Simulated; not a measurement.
# The antisite Si_C (site 2) in SiC (P6_3mc) at charge 0, part 2 of 2

Wanted: the geometry of Si_C (site 2) at charge 0 in SiC (P6_3mc), and the states that it brings. We take a cell of 108 host atoms with 1 C taken out and 1 Si put in.

Plane-wave PAW DFT, r2SCAN; relaxation and single points of a defect supercell.

So far: The starting structure; Geometry, r2SCAN.

### 3. Single point

Level of this step: plane-wave PAW DFT, r2SCAN; single point of a neutral defect supercell on the structure relaxed with r2SCAN; PAW set soft_1.

The relaxed structure is kept and the sampling changed to a 2×2×2 shifted mesh. This run also reports how far each state near the gap is spread.

The sampling is now a 2×2×2 shifted mesh.

q0.point/input.yaml reads:

```yaml
crystal:
  checkpoint: "../q0.relax.run"
  host: checkpoint
basis:
  ecutwfc: 500
  xc_grid: 2
hamiltonian:
  xc: r2scan
  pseudopotentials: { kind: paw, paw: { folder: soft_1 } }
kpoints:
  mp_grid: { grid: [2, 2, 2], shift: [0.5, 0.5, 0.5] }
scf:
  occupations: { method: fermi_dirac, width: 0.01 }
  max_iter: 100
output:
  forces: true
  eigenvalues: true
  charged_corrections:
    epsilon: [7.09, 7.09, 7.35]
    static_epsilon: [10.43, 10.43, 10.95]
    defect_position: [0.666667, 0.666667, 0.374367]
  eigenstates: { localisation: true }
  populations: true
  band_densities: [{ bands: [v1, v1] }, { bands: [c1, c1] }]
  write_density: true
  write_potential: true
  volumetric_format: npy
  elf: true
checkpoint:
  read: "../q0.relax.run"
  write: "../q0.point.run"
  compress: false
  write_wavefunctions: false
  write_every: 100000
```

Command:

```console
$ dft run input.yaml --threads 8 --pin off --max-ram 15073MiB --backend cpu --events-out ev --progress --plain --runs-dir out
```

Numbers of over 12 decimals in the logs are rounded to 6 here.

The program printed:

```text
[...]
crystal.checkpoint: the structure is that of <dir>, a `relax` run, at its step 6: its result, under r2scan at a charge of 0 e; 108 atoms read, 0 with a starting moment; crystal.structure_sha256 for this input is
[...]
Crystal: 108 atoms, lattice volume = 1116.095 Å³
Basis set: ecut = 500 eV, 28399 PW (Γ), exchange–correlation on 144×144×240 points (8 copies of the dense FFT grid, shifted against one another)
Bands: 324, of which v1, the nominal top of the filled ones, is band 216 counted from 1 (215 counted from 0)
Symmetry: 1 space group operations
[...]
k-points: 4 of 8 (time reversal used)
[...]
SCF iter   6: F=-48514.746767 eV  HF=-48514.746767 eV  |F-HF|=1.27e-8  |Δ(HF+E_count)|=   5.96e-8  Δρ=1.77e-6  dr2=4.09e-8  dr2_τ=3.51e-9  ethr=2.31e-11  ⟨swp⟩=15.5  Hψ=10193  notcnv=0
SCF 1 converged in 6 iterations: F = -48514.746767 eV  dr2 = 4.09e-8
[...]
SCF converged after 6 iterations
Free energy (F): -48514.746767 eV
[...]
Internal energy: -48514.746767 eV  (E = F + TS)
E sigma→0 (E₀):  -48514.746767 eV
Fermi energy:    11.056954 eV
[...]
--- Forces (eV/Å), atoms counted from 1 ---
  atom   1  Si     0.04332090    -0.02393099     0.03428344
  atom   2  Si    -0.10120038     0.06292457     0.08304162
  [... 5 atoms left out ...]
  atom   8  C      0.13505622     0.01112782    -0.05269812
  [... 23 atoms left out ...]
  atom  32  C      0.07009660    -0.08785126    -0.04861052
  [... 17 atoms left out ...]
  atom  50  Si    -0.02876836     0.05422263     0.03018179
  [... 5 atoms left out ...]
  atom  56  C      0.05311744    -0.12690007    -0.04733759
  [... 5 atoms left out ...]
  atom  62  Si    -0.04552579     0.02700405     0.05451010
  [... 5 atoms left out ...]
  atom  68  C      0.07159290     0.01139732    -0.04321810
  [... 23 atoms left out ...]
  atom  92  C      0.10626152    -0.02082001    -0.04531202
  [... 5 atoms left out ...]
  atom  98  Si    -0.05830453     0.00052544     0.03159388
  [... 2 atoms left out ...]
  atom 101  Si     0.03978920    -0.02104869     0.03601037
  [... 2 atoms left out ...]
  atom 104  Si     0.03859827    -0.02341832    -0.05995236
  [... 4 atoms left out ...]
  max |Σ_I F_I| component: 5.81e-2 eV/Å
--- Band table (eV) ---
[...]
[... further k-points left out ...]
--- Löwdin populations: 108 sites ---
  site symbol       q [e]
     0     Si      2.9310
     1     Si      2.9281
  [... 5 atoms left out ...]
     7      C      4.9813
  [... 23 atoms left out ...]
    31      C      4.9802
  [... 17 atoms left out ...]
    49     Si      3.1642
  [... 5 atoms left out ...]
    55      C      4.9813
  [... 5 atoms left out ...]
    61     Si      3.1666
  [... 5 atoms left out ...]
    67      C      4.9801
  [... 23 atoms left out ...]
    91      C      4.9803
  [... 5 atoms left out ...]
    97     Si      3.1643
  [... 2 atoms left out ...]
   100     Si      3.1799
  [... 2 atoms left out ...]
   103     Si      4.2018
  [... 4 atoms left out ...]
  spilling = 0.010260 (of n_electrons = 432.000000)
--- Band densities, each state counted as filled ---
  window                                       electrons  max residual (eV)  cut levels
  bands: [v1, v1]                               2.000000             2.6e-9           0
  bands: [c1, c1]                               2.000000             2.9e-4           0
```

It took 1.9 min on 8 threads of Arm Neoverse V1, shared host; peak memory 8.1 GiB; 15 min of CPU time.

The column dr2 measures how far the density is from self-consistency, as an energy; F and HF (Harris–Foulkes) agree once it is small.

Under r2SCAN at a 2×2×2 shifted mesh the largest force component on this structure is 0.14 eV/Å, so it isn't at rest in these settings.

From eigenstates.tsv, first k-point; energies on the run's zero. The participation number counts the atoms that a state is spread over, of 108; bands count from 0.

| spin | band | energy (eV) | occupation | participation | largest share on | share |
| --- | --- | --- | --- | --- | --- | --- |
| both | 210 | 8.906 | 2.00 | 71.8 | C91 | 0.03 |
| both | 211 | 8.988 | 2.00 | 75.0 | C43 | 0.02 |
| both | 212 | 9.055 | 2.00 | 76.4 | Si104 | 0.03 |
| both | 213 | 9.293 | 2.00 | 19.5 | Si104 | 0.17 |
| both | 214 | 9.536 | 2.00 | 19.6 | Si104 | 0.16 |
| both | 215 | 9.744 | 2.00 | 12.6 | Si104 | 0.21 |
| both | 216 | 12.266 | 0.00 | 99.0 | Si64 | 0.02 |
| both | 217 | 12.293 | 0.00 | 100.5 | Si87 | 0.02 |
| both | 218 | 12.540 | 0.00 | 94.8 | Si101 | 0.02 |
| both | 219 | 12.584 | 0.00 | 97.3 | Si64 | 0.02 |
| both | 220 | 12.829 | 0.00 | 103.7 | Si104 | 0.02 |

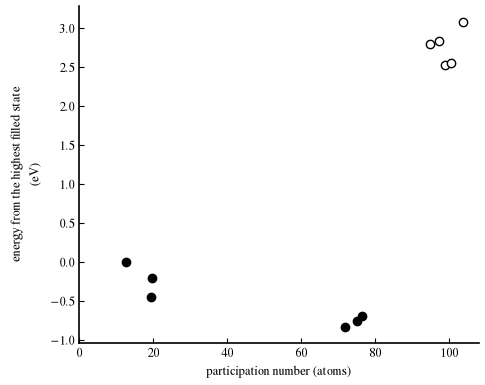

States next to the filling edge at the first k-point: energy against spread. Filled marks are occupied, open marks empty.

Under r2SCAN at the first k-point of a 2×2×2 shifted mesh, the highest filled state is spread over 13 of 108 atoms, and the lowest empty one, 2.52 eV above it, is spread over 99 of 108 atoms.

Löwdin populations of the atoms near the centre, and their excess over far atoms of the same element, which can also hold differences between inequivalent host sites (the log counts sites from 0):

| atom | distance from the centre (Å) | electrons | excess |
| --- | --- | --- | --- |
| Si104 | 0.01 | 4.202 | 1.262 |
| Si50 | 2.13 | 3.164 | 0.224 |
| Si98 | 2.13 | 3.164 | 0.224 |
| Si62 | 2.13 | 3.167 | 0.227 |
| Si101 | 2.16 | 3.180 | 0.240 |
| C92 | 3.12 | 4.980 | 0.000 |
| C32 | 3.12 | 4.980 | 0.000 |
| C56 | 3.12 | 4.981 | 0.001 |

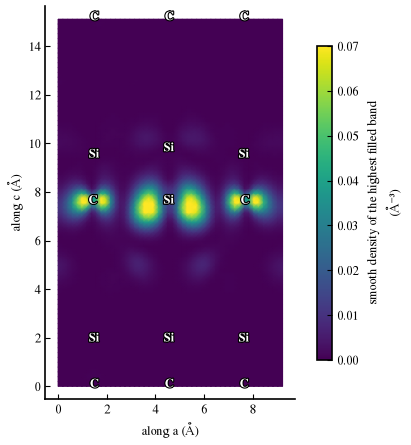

Smooth density of the highest filled band in the ac plane at fractional y = 0.667, through the centre, with atoms of Si and C within 0.45 Å of it.

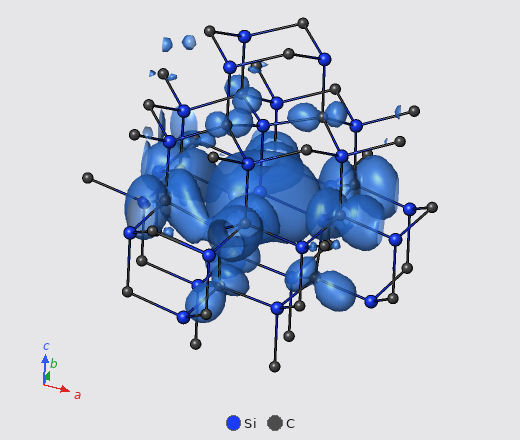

Surface of smooth density of the highest filled band = 0.0075 Å⁻³, which holds about 70 % of the integral of its size. Atoms within 5.5 Å of the centre are drawn.

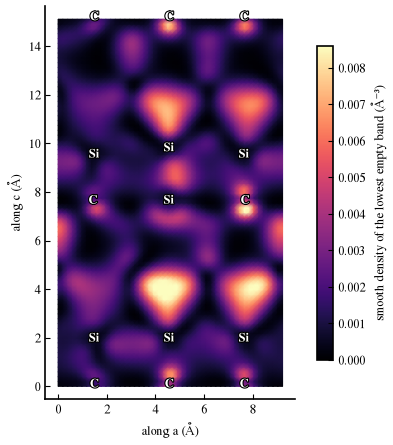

Smooth density of the lowest empty band in the ac plane at fractional y = 0.667, through the centre, with atoms of Si and C within 0.45 Å of it.

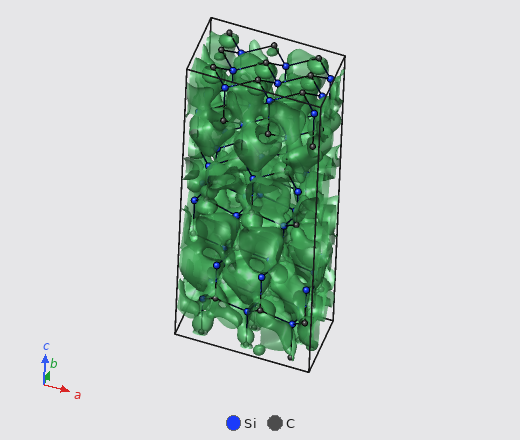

Surface of smooth density of the lowest empty band = 0.0018 Å⁻³, which holds about 70 % of the integral of its size.

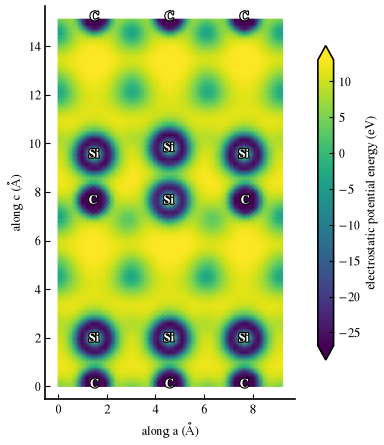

Electrostatic potential energy in the ac plane at fractional y = 0.667, through the centre, with atoms of Si and C within 0.45 Å of it. With pseudopotentials it is smooth inside the atoms' cores, unlike the true potential.

### 4. What came out

```
charge                                                                 : 0
total moment                                                           : none, the run has no spin polarisation
energy gained in the first finished relaxation of this state as set up : 7.94 eV, from the randomly displaced start
largest displacement from the ideal sites                              : 0.27 Å
neighbours of Si104                                                    : Si 2.13, Si 2.13, Si 2.13, Si 2.16, C 3.12, C 3.12, C 3.13, C 3.13, C 3.13, C 3.13, C 3.17, C 3.17, C 3.17, C 3.17 Å
move of Si104 off its site                                             : 0.01 Å
highest filled state at the first k-point                              : spread over 13 of 108 atoms
lowest empty state at the first k-point                                : 2.52 eV above it, spread over 99 of 108 atoms
```

At charge 0 the cell relaxes by 7.94 eV from its start (a figure that depends in part on that start) in its first finished relaxation; after the last one (r2SCAN) atoms stand up to 0.27 Å from the ideal sites; at the first k-point the highest filled state is spread over 13 of 108 atoms and the lowest empty one lies 2.52 eV above it. place-levels (r2SCAN) holds charge 0 at 0 μB, and puts (+1/0) at 0.17 eV and (0/−1) at 2.40 eV (with band filling) above the valence top, with a gap of 2.37 eV. The energy fell by 7.936 eV from the randomly displaced start; against the sites as typed, Si101 ends farthest off, by 0.27 Å, once the mean shift is taken out. Keep in mind: r2SCAN makes the gap too small and tends to spread out bound carriers; force components of up to 0.14 eV/Å remain in a run at the final settings.

[Logs are printed without paths, hosts, clocks, repeated set-up lines and the standing remarks that a program may print on its own settings, such as how far it seeks lower states.]

[Hosts, paths, dates, database ids (printed as entryN), source tags and the programs' standing remarks are cut or masked in the printed files.]

[A defect's name tells the site on which it was built; relaxed atoms can leave that site.]

[For some hosts the program warned that the k-mesh of the response run may be too coarse for force constants and the static dielectric constant; such warnings are not shown here.]
